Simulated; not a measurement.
# NbS2Cl2 (layers cut from the bulk crystal): the gap up the ladder of methods

Aim: the gap of NbS2Cl2 (layers cut from the bulk crystal) at several levels of theory on one structure, with the time that each takes.

Method: density functionals, hybrids and G0W0, plane waves, PAW.

### 1. The starting structure

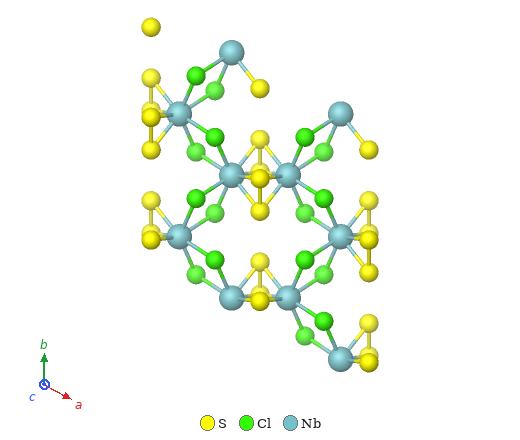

Start, viewed from above; sulfur yellow, chlorine green, niobium teal. 2×2×1 cells are drawn. Bonds to atoms that aren't drawn are left out. Some periodic images of atoms are drawn too.

The cell holds 10 atoms: 4 S, 4 Cl and 2 Nb. Cell: a = 6.356 Å, b = 6.238 Å, c = 31.300 Å, α = 90.0°, β = 90.0°, γ = 119.4°. It derives from NbS2Cl2. Vacuum lies along c.

The structure was relaxed with PBE-D3(BJ). The runs that relaxed it are not among those shown. The Coulomb interaction is cut off across the vacuum.

### 2. PBE on the 3×3×1 mesh

Levels along a band path, at the cheap level, show where the edges lie and whether the meshes to come will hold them.

This step: DFT, PBE, plane waves, PAW; PAW set soft_1.

input.yaml reads:

```yaml
crystal:
  lattice:
    - [6.3563652822, 0.0184307147, 0.0]
    - [-3.0768572646, 5.4266171689, 0.0]
    - [0.0, 0.0, 31.3]
  atoms:
    - { symbol: S, position: [1.0, 0.1511311842, 0.4349992932] }
    - { symbol: Cl, position: [0.4135834069, 0.0202418744, 0.453724526] }
    - { symbol: Cl, position: [0.5864165931, 0.6066584675, 0.453724526] }
    - { symbol: S, position: [1.0, 0.4166964946, 0.4720881732] }
    - { symbol: Nb, position: [0.7406669495, 0.9941661357, 0.5] }
    - { symbol: Nb, position: [0.2593330505, 0.2534991863, 0.5] }
    - { symbol: S, position: [1.0, 0.8309688274, 0.5279118268] }
    - { symbol: Cl, position: [0.4135834069, 0.6410068545, 0.546275474] }
    - { symbol: Cl, position: [0.5864165931, 0.2274234476, 0.546275474] }
    - { symbol: S, position: [1.0, 0.0965341378, 0.5650007068] }
  periodic: [true, true, false]
kpoints:
  mp_grid: { grid: [3, 3, 1] }
  band_path:
    path:
      - [0, 0, 0]
      - [0.5, 0, 0]
      - [0.3333333333333, 0.3333333333333, 0]
      - [0, 0, 0]
    npoints: 10
hamiltonian:
  xc: pbe
  pseudopotentials: { kind: paw, paw: { folder: soft_1 } }
scf:
  occupations: { method: fermi_dirac, width: 0.02 }
  n_extra_bands: 7
output:
  eigenvalues: true
  write_density: true
  write_potential: true
  elf: true
  volumetric_format: npy
```

Launch:

```bash
$ dft run input.yaml --threads 4 --pin off --max-ram 17510MiB --backend cpu --events-out ev --progress --plain --runs-dir out
```

Numbers of over 12 decimals in the logs are rounded to 6 here.

Log:

```text
scf.n_extra_bands = 7 over 39 filled bands (N_el = 78.0): the run solves 46 bands
Engine: dft, aarch64-unknown-linux-gnu
Pseudopotentials: kind: paw
Pseudopotential: S, paw, valence charge 6, recommended cutoff 420 eV (normal), soft_1/S.paw
Pseudopotential: Cl, paw, valence charge 7, recommended cutoff 420 eV (normal), soft_1/Cl.paw
Pseudopotential: Nb, paw, valence charge 13, recommended cutoff 420 eV (normal), soft_1/Nb.paw
Functional definition: PBE
  parameter kappa = 0.804
  parameter beta = 0.066725
  exchange = pbe_x(kappa = kappa, mu = beta*pi^2/3)
  correlation = pbe_c(beta = beta)
Crystal: 10 atoms, lattice volume = 1081.423 Å³
Basis set: ecut = 420 eV, 21253 PW (Γ)
Bands: 46, of which v1, the nominal top of the filled ones, is band 39 counted from 1 (38 counted from 0)
Symmetry: 4 space group operations
Space group: C2/m (ITA 12), of the structure as read, at distance tolerance 1.0e-4 Å
k-points: 4 of 9
Non-local potential: S, projectors of the file, l = 0: 2, l = 1: 2, l = 2: 1
Non-local potential: Cl, projectors of the file, l = 0: 2, l = 1: 2, l = 2: 1
Non-local potential: Nb, projectors of the file, l = 0: 3, l = 1: 2, l = 2: 2, l = 3: 1
PAW form: soft (Blöchl's): semilocal exchange-correlation on the pseudo side does not see the compensation charge
PAW one-centre angular grid: S, 110 points (default); XC on 64 Gauss nodes
PAW one-centre angular grid: Cl, 110 points (default); XC on 64 Gauss nodes
PAW one-centre angular grid: Nb, 590 points (default); XC on 64 Gauss nodes
Initial density: superposition of atomic densities (neutral atoms: chi_scale 0, normalization atom)
Initial wavefunctions: pseudopotential atomic-orbital guess
Functional: x = pbe(κ = 0.804, μ = 0.219515), c = pbe(β = 0.066725)
SCF iter   1: F=—  HF=-17044.815638 eV  |F-HF|=—  |Δ(HF+E_count)|=         —  Δρ=2.79e-2  dr2=1.31e1  ethr=3.10e-3  ⟨swp⟩=12.2  Hψ=1240  notcnv=0
preconditioner: auto → Resta (q_TF=auto, 1.760 Å⁻¹)  ε∞=1.8  [insulator: Δε(μ)=1.525 eV  Ē_g=9.706 eV  σ=0.020 eV  W_gap=1.00  n_scr=94 (ndim 8)  ℏωp=8.9 eV  f_vac=0.770  D(μ)=0.00/eV (n_scr^D=0)  ε∞_Penn≈1.8  vacuum switching on, ρ_ref=6.8e-3 e/Å³]
SCF iter   2: F=—  HF=-17042.547221 eV  |F-HF|=—  |Δ(HF+E_count)|=    2.27e0  Δρ=1.69e-2  dr2=8.51e0  ethr=3.10e-3  ⟨swp⟩=5.2  Hψ=525  notcnv=0  defer=6
SCF iter   3: F=—  HF=-17041.455535 eV  |F-HF|=—  |Δ(HF+E_count)|=    1.09e0  Δρ=8.58e-3  dr2=9.69e-1  ethr=3.10e-3  ⟨swp⟩=5.0  Hψ=577  notcnv=0  defer=6
SCF iter   4: F=—  HF=-17041.292354 eV  |F-HF|=—  |Δ(HF+E_count)|=   1.63e-1  Δρ=3.00e-3  dr2=5.20e-2  ethr=1.24e-3  ⟨swp⟩=4.2  Hψ=379  notcnv=0  defer=5
SCF iter   5: F=—  HF=-17041.289602 eV  |F-HF|=—  |Δ(HF+E_count)|=   2.75e-3  Δρ=7.25e-4  dr2=7.36e-3  ethr=6.67e-5  ⟨swp⟩=4.8  Hψ=495  notcnv=0  defer=5
SCF iter   6: F=—  HF=-17041.288541 eV  |F-HF|=—  |Δ(HF+E_count)|=   1.06e-3  Δρ=1.86e-4  dr2=3.42e-4  ethr=9.44e-6  ⟨swp⟩=3.8  Hψ=445  notcnv=0  defer=5
SCF iter   7: F=—  HF=-17041.288588 eV  |F-HF|=—  |Δ(HF+E_count)|=   4.70e-5  Δρ=6.76e-5  dr2=6.03e-5  ethr=4.38e-7  ⟨swp⟩=3.0  Hψ=456  notcnv=0  defer=5
SCF iter   8: F=—  HF=-17041.288587 eV  |F-HF|=—  |Δ(HF+E_count)|=   1.24e-6  Δρ=2.26e-5  dr2=4.23e-6  ethr=7.73e-8  ⟨swp⟩=2.0  Hψ=282  notcnv=0  defer=5
SCF iter   9: F=—  HF=-17041.288588 eV  |F-HF|=—  |Δ(HF+E_count)|=   8.00e-7  Δρ=7.92e-6  dr2=7.03e-7  ethr=5.42e-9  ⟨swp⟩=3.2  Hψ=409  notcnv=0  defer=5
SCF iter  10: F=-17041.288588 eV  HF=-17041.288588 eV  |F-HF|=1.05e-8  |Δ(HF+E_count)|=   2.83e-7  Δρ=1.70e-6  dr2=4.12e-8  ethr=1.28e-10  ⟨swp⟩=15.5  Hψ=972  notcnv=0
SCF 1 converged in 10 iterations: F = -17041.288588 eV  dr2 = 4.12e-8
[...]
NSCF: frozen V_eff on 31 k-points
WARN: The output density's exchange-correlation potential varies sharply where the density is thin. Do not read a vacuum level from v_tot or v_xc, or from such a field of the output density. On a cell that repeats whose density bears no net charge and no dipole along the vacuum's axis use v_es (v_loc + v_h of the components); under efield.dipole_correction with no amplitude use v_es + v_field, which holds any externa [...]
SCF converged after 10 iterations
Free energy (F): -17041.288588 eV
Harris-Foulkes:  -17041.288588 eV  (|F-HF|=1.05e-8)
Internal energy: -17041.288588 eV  (E = F + TS)
E sigma→0 (E₀):  -17041.288588 eV
Fermi energy:    -4.785594 eV
--- Per-component energies (eV) ---
  E_band       = -1412.243440
  E_kinetic    = 1777.513088
  E_local      = -104090.798175  (includes V_loc(G=0)·N_el)
  E_nonlocal   = 451.600652
  E_hartree    = 50965.038760
  E_xc         = -1116.060470
  E_vxc        = -1196.918401  (∫ρ·V_xc dr)
  E_paw        = -11233.884078  (= ΣΔE_a)
  E_vpaw       = -283.706653  (= ΣTr[D̂ρ^β])
  E_aug_tail   = 0.000531  (compensation charges beyond the density's cutoff)
  E_ewald      = 46205.301104
  E_smearing   = -0.000000  (= −TS)
  E_closure    = -0.000000  (closes the sum)
  Σ components = -17041.288588   (vs F -17041.288588, Δ=0.00e0)
--- Band table (eV) ---
  k-point 0: bands = [... 35 lower, -7.1569, -7.1447, -6.6409, -5.7718, -3.8133, -3.2914, -3.0602, -2.7255, ... 3 higher]
  k-point 1: bands = [... 35 lower, -7.2957, -6.8308, -6.5290, -5.6869, -3.6765, -3.3748, -3.2812, -2.9874, ... 3 higher]
  k-point 2: bands = [... 35 lower, -7.1505, -7.0896, -6.6637, -5.6423, -3.9397, -3.3149, -3.2598, -2.9315, ... 3 higher]
  k-point 3: bands = [... 35 lower, -7.1895, -7.0543, -6.4929, -5.6562, -3.5322, -3.4866, -3.4042, -3.0382, ... 3 higher]
```

The job ended after 18 s (4 threads of Arm Neoverse V1, shared host; peak memory 1.7 GiB).

This step gave:

| Item | Value |
| --- | --- |
| filled bands | 39 |
| gap | 1.638 eV |
| valence top at | k = (0.400, 0.000, 0.000) |
| conduction bottom at | M |
| least direct gap | 1.639 eV |
| cell height | 31.30 Å |
| thickness between outer atoms | 4.069 Å |
| ionisation potential (top face) | 5.640 eV |
| electron affinity (top face) | 4.003 eV |

The gap is indirect, with the least direct gap 0.002 eV higher.

### 3. PBE+SOC on the 3×3×1 mesh

The many-body steps leave out spin-orbit coupling, so its effect is taken from a two-component run, with twice the bands.

This step: DFT, PBE with spin-orbit coupling, plane waves, PAW; PAW set soft_1.

input.yaml: that of step 2 with these lines changed.

```diff
@@ -21,13 +21,16 @@
     path:
-      - [0, 0, 0]
-      - [0.5, 0, 0]
-      - [0.3333333333333, 0.3333333333333, 0]
-      - [0, 0, 0]
-    npoints: 10
+      - [0.0, 0.0, 0.0]
+      - [0.5, 0.0, 0.0]
+      - [0.3333333333, 0.3333333333, 0.0]
+      - [0.4, 0.0, 0.0]
+    npoints: 1
 hamiltonian:
   xc: pbe
-  pseudopotentials: { kind: paw, paw: { folder: soft_1 } }
+  pseudopotentials: { kind: paw_fr, paw: { folder: soft_1 } }
 scf:
-  occupations: { method: fermi_dirac, width: 0.02 }
-  n_extra_bands: 7
+  occupations: { method: fixed }
+  n_extra_bands: 14
+magnetization:
+  noncollinear: true
+  spin_orbit: true
 output:
```

Log:

```text
[...]
non-collinear run that drives no moment, with spin-orbit: no starting moment large enough to seed its density (crystal.atoms[].spin), no starting occupations that ask for one, no magnetisation constraint and no magnetic field, so the semilocal B_xc is pinned to zero
Crystal: 10 atoms, lattice volume = 1081.423 Å³
Basis set: ecut = 420 eV, 21253 PW (Γ)
Bands: 92, of which v1, the nominal top of the filled ones, is band 78 counted from 1 (77 counted from 0)
Symmetry: 4 space group operations + 4 with time reversal
[...]
k-points: 4 of 9
Projection manifold: j_resolved (fully-relativistic pseudo-atomic orbitals)
[...]
SCF iter   1: F=—  HF=-17046.873241 eV  |F-HF|=—  |Δ(HF+E_count)|=         —  Δρ=2.78e-2  dr2=1.31e1  dr2_m=0.00e0 (ungated)  ethr=3.10e-3  |M|=0.00e0 ∫|m|=0.00e0 μB  |m|>n=0.0e0 m-floor=0.0e0 τ_xc=0.0e0  β_m=0.30  ⟨swp⟩=7.5  Hψ=1155  notcnv=0  defer=30
[...]
site 4: m = (+0.0000, +0.0000, +0.0000) μB, |m| = 0.0000 μB  (R = 1.02 Å)
  site 5: m = (+0.0000, +0.0000, +0.0000) μB, |m| = 0.0000 μB  (R = 1.02 Å)
  site 6: m = (+0.0000, +0.0000, +0.0000) μB, |m| = 0.0000 μB  (R = 0.83 Å)
  site 7: m = (+0.0000, +0.0000, +0.0000) μB, |m| = 0.0000 μB  (R = 1.06 Å)
  site 8: m = (+0.0000, +0.0000, +0.0000) μB, |m| = 0.0000 μB  (R = 1.06 Å)
  site 9: m = (+0.0000, +0.0000, +0.0000) μB, |m| = 0.0000 μB  (R = 0.83 Å)
Free energy (F): -17043.349254 eV
[...]
Internal energy: -17043.349254 eV  (E = F + TS)
E sigma→0 (E₀):  -17043.349254 eV
Fermi energy:    -5.641221 eV
[...]
--- Band table (eV) ---
  k-point 0: bands = [... 74 lower, -6.6392, -6.6392, -5.7705, -5.7705, -3.8135, -3.8135, -3.2965, -3.2965, ... 10 higher]
  k-point 1: bands = [... 74 lower, -6.5260, -6.5260, -5.6860, -5.6860, -3.6783, -3.6783, -3.3783, -3.3783, ... 10 higher]
  k-point 2: bands = [... 74 lower, -6.6619, -6.6619, -5.6412, -5.6412, -3.9407, -3.9407, -3.3262, -3.3262, ... 10 higher]
  k-point 3: bands = [... 74 lower, -6.4911, -6.4911, -5.6554, -5.6554, -3.5482, -3.5482, -3.4797, -3.4797, ... 10 higher]
[key lines of the parts left out:]
SCF converged after 10 iterations
Magnetization: |M| = 0.0000 μB,  M = (+0.0000, +0.0000, +0.0000) μB
```

The job ended after 83 s (4 threads; peak memory 4.5 GiB).

This step gave:

| Quantity | Value |
| --- | --- |
| gap | 1.635 eV |
| valence top at | k = (0.400, 0.000, 0.000) |
| conduction bottom at | M |
| least direct gap | 1.637 eV |
| cell height | 31.30 Å |
| thickness between outer atoms | 4.069 Å |
| ionisation potential (top face) | 5.639 eV |
| electron affinity (top face) | 4.004 eV |

The gap is that of PBE.

### 4. HSE06 on the 3×3×1 mesh

The screened hybrid is the usual rung above semilocal functionals: a quarter of exact exchange, cut off beyond a few ångström.

This step: DFT, HSE06, plane waves, PAW; PAW set soft_1.

input.yaml: that of step 3 with these lines changed.

```diff
@@ -27,10 +27,7 @@
 hamiltonian:
-  xc: pbe
-  pseudopotentials: { kind: paw_fr, paw: { folder: soft_1 } }
+  xc: hse06
+  pseudopotentials: { kind: paw, paw: { folder: soft_1 } }
 scf:
   occupations: { method: fixed }
-  n_extra_bands: 14
-magnetization:
-  noncollinear: true
-  spin_orbit: true
+  n_extra_bands: 7
 output:
```

Log:

```text
[...]
davidson cushion auto → on  (no smearing: the cushion is to keep the highest requested band from converging to the state above it; pin scf.eigensolver.cushion to override)
Crystal: 10 atoms, lattice volume = 1081.423 Å³
Basis set: ecut = 420 eV, 21253 PW (Γ)
Bands: 46, of which v1, the nominal top of the filled ones, is band 39 counted from 1 (38 counted from 0)
[... 1 set-up line as in the run before ...]
[...]
k-points: 4 of 9
[...]
--- Band table (eV) ---
  k-point 0: bands = [... 35 lower, -7.9711, -7.9166, -7.3227, -6.4655, -3.4497, -2.9658, -2.6671, -2.5170, ... 3 higher]
  k-point 1: bands = [... 35 lower, -8.1038, -7.5841, -7.2334, -6.3635, -3.2727, -2.9943, -2.8918, -2.6737, ... 3 higher]
  k-point 2: bands = [... 35 lower, -7.9544, -7.9226, -7.3631, -6.3060, -3.5759, -2.9581, -2.9032, -2.7342, ... 3 higher]
  k-point 3: bands = [... 35 lower, -8.0298, -7.7954, -7.2011, -6.3264, -3.1701, -3.1325, -2.9710, -2.6357, ... 3 higher]
  the weakly bound empty levels are not read free of the cell's end (exact_exchange)
[key lines of the parts left out:]
Free energy (F): -17050.560616 eV
Fermi energy:    -6.305953 eV
```

The job ended after 8.2 min (4 threads; peak memory 16 GiB; 29 min of CPU time).

This step gave:

- gap: 2.665 eV
- valence top at: M
- conduction bottom at: M
- least direct gap: 2.665 eV
- ionisation potential (top face): 6.300 eV
- electron affinity (top face): 3.634 eV

The gap stands +1.03 eV against PBE.

### 5. G0W0@PBE, 3×3×1 mesh, 868 empty bands, screening to 50 eV, PAW set soft_1 files

G0W0 replaces the xc potential by the self-energy, built once from these orbitals. Only a window of levels is corrected, while the sums run over the empty bands that the input names. This step takes PAW set soft_1 files.

This step: G0W0 on PBE, plane waves, PAW; PAW set soft_1.

input.yaml: that of step 4 with these lines changed.

```diff
@@ -19,11 +19,4 @@
   mp_grid: { grid: [3, 3, 1] }
-  band_path:
-    path:
-      - [0.0, 0.0, 0.0]
-      - [0.5, 0.0, 0.0]
-      - [0.3333333333, 0.3333333333, 0.0]
-      - [0.4, 0.0, 0.0]
-    npoints: 1
 hamiltonian:
-  xc: hse06
+  xc: pbe
   pseudopotentials: { kind: paw, paw: { folder: soft_1 } }
@@ -31,8 +24,8 @@
   occupations: { method: fixed }
-  n_extra_bands: 7
-output:
-  eigenvalues: true
-  write_density: true
-  write_potential: true
-  elf: true
-  volumetric_format: npy
+  convergence: { dr2_threshold: 1.0e-10 }
+gw:
+  n_empty_bands: 868
+  ecut_chi: 50.0
+  qp_bands: [v3, c3]
+  qp_kpoints: band_edges
+  screening: { model: contour_deformation }
```

Log:

```text
[...]
Crystal: 10 atoms, lattice volume = 1081.423 Å³
Basis set: ecut = 420 eV, 21253 PW (Γ)
Bands: 49, of which v1, the nominal top of the filled ones, is band 39 counted from 1 (38 counted from 0)
[... 1 set-up line as in the run before ...]
[...]
k-points: 4 of 9
[...]
1    38     -6.5290   -18.6850     1.8918   -16.2332  0.7555    -7.0962    -7.0889  root
[...]
3    39     -5.6561   -18.8703     1.1013   -17.4443  0.7563    -5.9828    -5.9809  root
     3    40     -3.5322   -10.9963    -3.8758   -16.1799  0.7575    -2.1688    -2.2245  root
     3    41     -3.4866   -12.6421    -4.2706   -18.2847  0.7556    -2.0574    -2.1146  root
     3    42     -3.4042   -11.5975    -4.1123   -17.0337  0.7559    -2.0228    -2.0803  root
[key lines of the parts left out:]
SCF converged after 13 iterations
Free energy (F): -17041.288588 eV
Fermi energy:    -5.642229 eV
```

Wall time 9.1 min (4 threads); peak memory 13 GiB.

This step gave:

```
bands summed                                 : 907
plane waves in the screening matrix          : 901
G0W0 gap on the mesh                         : 3.334 eV
k of the valence top                         : 0.3333, 0, 0
k of the conduction bottom                   : 0.3333, 0, 0
starting gap on the mesh                     : 1.703 eV
least direct G0W0 gap on the computed points : 3.334 eV
```

The gap on the mesh goes from 1.70 eV to 3.33 eV, a correction of +1.63 eV. Between the two edge states, bare exchange in place of the xc potential would open the gap by 6.53 eV, and correlation takes back 4.90 eV. The start differs from the 1.64 eV found before because this mesh misses an edge.

### 6. All levels together

Times are wall times on 4 threads of Arm Neoverse V1, shared host, good to a factor of about two. G0W0 rows are gaps on the mesh, lowered by the amount that the mesh misses the start's edges, a rough step that assumes the same correction there, and left as they are where G0W0 moved an edge. Each GW time includes its own self-consistent start, and the row with a band path holds that path's cost.

| level | mesh | empty bands, cutoff | gap (eV) | least direct gap (eV) | time |
| --- | --- | --- | --- | --- | --- |
| PBE | 3×3×1 | - | 1.64 | 1.64 | 18 s |
| PBE+SOC | 3×3×1 | - | 1.64 | 1.64 | 83 s |
| HSE06 | 3×3×1 | - | 2.67 | 2.67 | 8.2 min |
| G0W0@PBE | 3×3×1 | 868, 50 eV | 3.27 | - | 9.1 min |

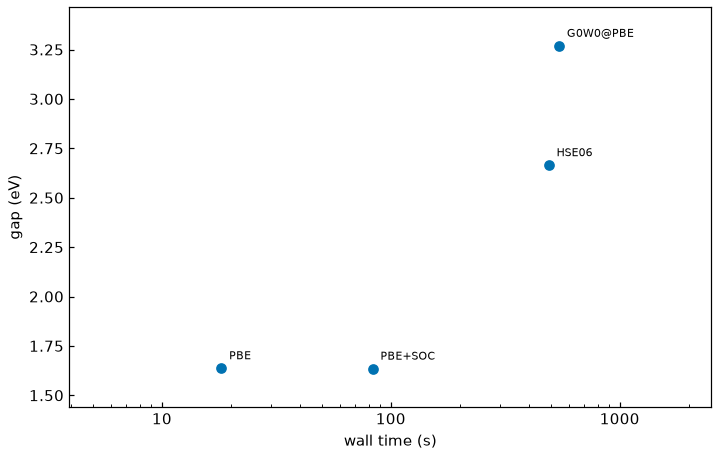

Gap against wall time for each level.

### 7. Summary of results

| Quantity | Value |
| --- | --- |
| PBE | 1.64 eV |
| PBE+SOC | 1.64 eV |
| HSE06 | 2.67 eV |
| G0W0@PBE | 3.27 eV (907 bands) |
| how G0W0 is read | gap on the mesh, lowered by the amount that the mesh misses the start's edges, a rough step that assumes the same correction there |
| known limits | not at the basis limit; coarse mesh for a sheet; no spin-orbit coupling |

**Reading.** No functional comes within 0.25 eV of G0W0@PBE. Of the functionals, HSE06 lies nearest G0W0@PBE (−0.60 eV). Spin-orbit coupling changes the PBE gap by −0.002 eV; only rows marked SOC hold it. Bands and cutoff are finite, so the gap is not at the basis limit. The miss can reach some tenths of an eV and take either sign; the mesh is an error of its own. The mesh in the plane is coarse for a sheet; gap and any exciton binding can still move on denser ones.

[Paths, hosts, dates, memory and timing lines, banners, echoed tables and standing remarks are left out of the program output.]

[Logs are printed without paths, hosts, clocks, repeated set-up lines and the standing remarks that a program may print on its own settings, such as how far it seeks lower states.]

[Runs of the session that timed out or met a known fault of the program may be left out.]

[Cells called generated may have been cut or substituted from an entry of the Crystallography Open Database or the Materials Project.]

[Hosts, paths, dates, database ids (printed as entryN), source tags and the programs' standing remarks are cut or masked in the printed files.]
